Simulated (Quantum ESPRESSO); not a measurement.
# Bands of MgSe along high-symmetry lines

MgSe in the cubic space group Fm3̄m; a = 5.451 Å. The plot shows bands calculated in Quantum ESPRESSO with the PBEsol functional and spin–orbit coupling (a plane-wave cutoff of 1170 eV and 10 × 10 × 10 k-points). Zero is the top of the valence band.

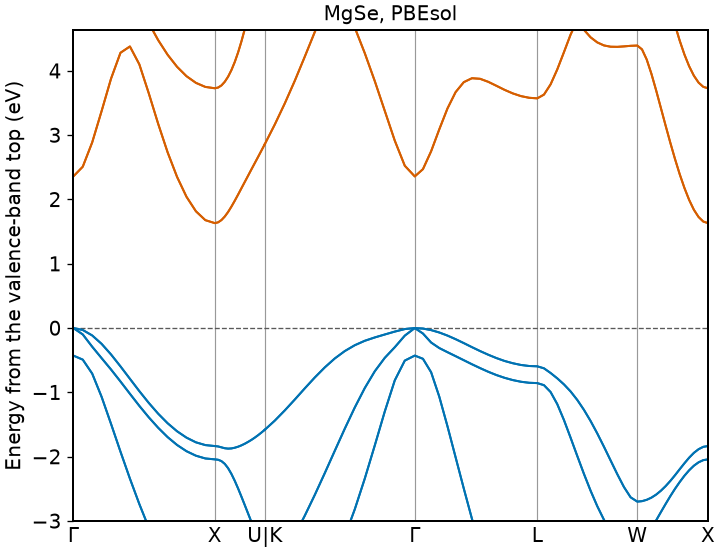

**Where on the path is the highest filled state?** At Γ.

**Where does the lowest empty state lie?** At X.

**Is the gap on this path direct, and how large is it?** Indirect, 1.63 eV; the smallest vertical gap is 2.36 eV.

PBEsol as a rule gives too small a gap, so the measured one is probably larger.

Wall times in the study that this comes from, which may hold more runs than are used here (Quantum ESPRESSO's pw.x, PBEsol, spin-orbit, MgSe, 2 atoms, cutoff 1170.1 eV), all on 4 MPI ranks of Arm Neoverse V2, shared host:

| run | k-mesh | wall time |
| --- | --- | --- |
| SCF | 10×10×10 | 55 s |
| bands at fixed density | – | 77 s |

Each time is that of one step. Some steps read the files of earlier runs, which need not all be listed here.

[This study's Quantum ESPRESSO runs used version 7.5.]
